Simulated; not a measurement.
# Relaxation around Zr on the Sn site in BaSnF₆

Zr on the Sn site in BaSnF₆, a crystal with space group R3̄: charge state +1, in a supercell of 64 atoms whose total spin moment was set to 1 μB. The atoms were relaxed with PBEsol.

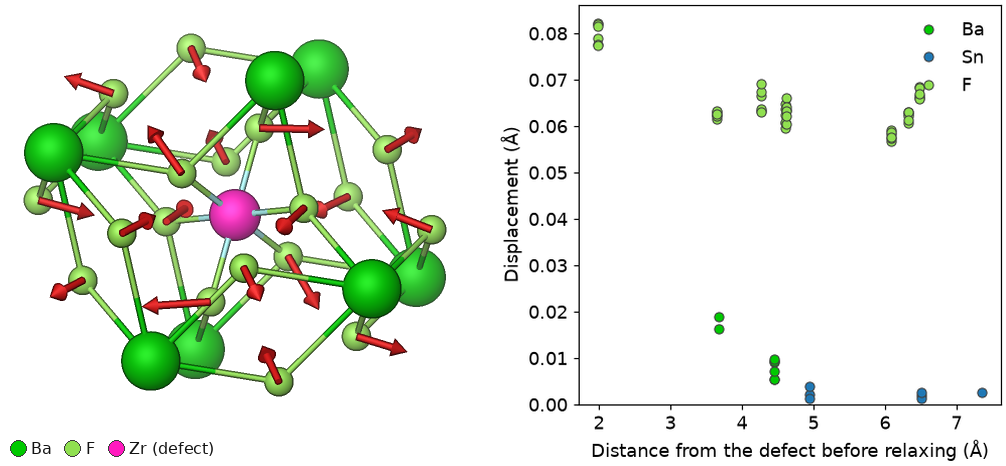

Left: the surroundings of the defect before relaxing, with arrows 18 times as long as the displacements. Right: how far each other atom moves.

The nearest neighbours of the Zr atom are six F. Their distance from it grows from 1.98 to 2.01 Å on average. Most of their motion is sideways. The largest displacement of another atom is 0.08 Å; beyond 4.9 Å, half the shortest distance between a defect and its periodic image, no atom moves by more than 0.07 Å.

Cost of the run (relaxation of atoms, PBEsol, spin-polarised, Ba8ZrSn7F48, 64 atoms, charge +1, k-mesh 1×1×1, cutoff 420 eV): 38 s of wall time on 4 threads of AMD EPYC 9R45 (Zen 5), shared host.
